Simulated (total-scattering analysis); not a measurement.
# Liquid RbBr: how large must the simulated box be?

Shown are four simulated samples of liquid RbBr at 1600 K that differ in the number of atoms. The method: classical molecular dynamics, Lennard-Jones and Coulomb ion parameters for SPC/E (Joung and Cheatham, J. Phys. Chem. B 112, 9020 (2008)), full charges. Each curve is an average over some 8 ps.

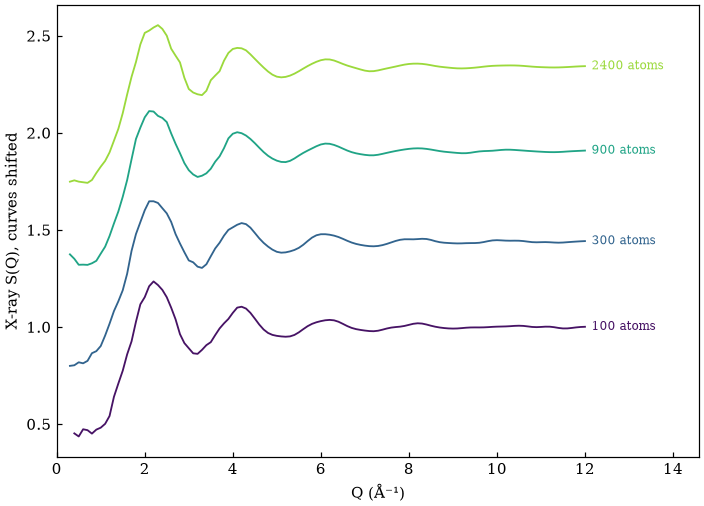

| number of atoms | density (g/cm³) | highest peak of S(Q) (Å⁻¹) | S there |
| --- | --- | --- | --- |
| 100 | 1.81 | 2.19 | 1.23 |
| 300 | 1.88 | 2.15 | 1.21 |
| 900 | 1.83 | 2.14 | 1.21 |
| 2400 | 1.84 | 2.29 | 1.21 |

A box of edge L only holds waves with Q of 2π/L and up: 0.32 Å⁻¹ for 100 atoms, 0.11 Å⁻¹ for 2400. So a larger box shows more of S(Q) at small Q.

Measured cost of this study's runs, whether or not they are used above (LAMMPS, RbBr), all on 1 thread of Arm Neoverse V2, shared host:

| run | atoms | wall time |
| --- | --- | --- |
| dynamics of 13122 steps in all | 100 | 3.7 s |
| dynamics of 13127 steps in all | 300 | 10 s |
| dynamics of 13141 steps in all | 900 | 36 s |
| dynamics of 13173 steps in all | 2400 | 75 s |
